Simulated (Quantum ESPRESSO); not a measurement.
# Where the states of ZnCl₂ bilayer lie

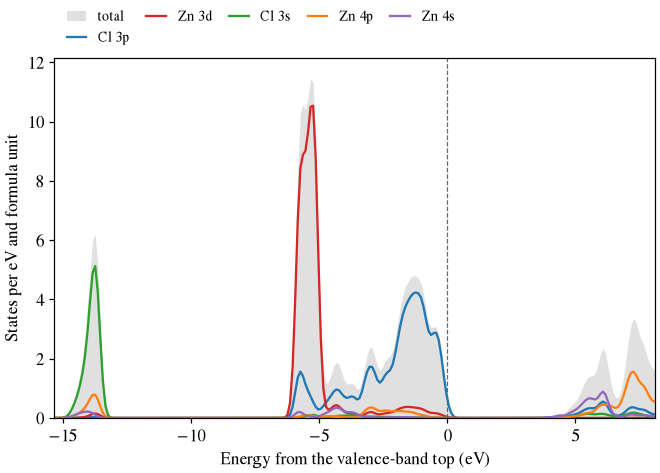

ZnCl₂ bilayer, with a = 3.535 Å and b = 3.504 Å in the plane. Computed with LDA in Quantum ESPRESSO (a plane-wave cutoff of 544 eV and 8 × 8 × 1 k-points). The curves are smoothed (Gaussian, σ = 0.13 eV). Zero is the top of the valence band.

The uppermost 1 eV of the filled states is nearly all Cl 3p (92 %). Above the gap of 4.0 eV, the first 1.5 eV of empty states are a mix of Zn 4s (48 %), Cl 3p (22 %) and Cl 3s (13 %). The highest peak of filled states in the plot, at about −5.3 eV, is almost purely Zn 3d (92 %).

LDA puts filled localised shells such as Zn 3d too high; measured ones lie deeper as a rule. LDA as a rule gives too small a gap.

Wall times in the study that this comes from, which may hold more runs than are used here (LDA, ZnCl2, 6 atoms, k-mesh 8×8×1, cutoff 544.2 eV), all on 4 MPI ranks of Intel Xeon 6975P-C (Granite Rapids), shared host:

| program | run | wall time |
| --- | --- | --- |
| Quantum ESPRESSO's pw.x | SCF | 50 s |
| Quantum ESPRESSO's projwfc.x | projections | 1.6 s |

Each time is that of one step. Some steps read the files of earlier runs, which need not all be listed here.

[This study's Quantum ESPRESSO runs used version 7.5.]
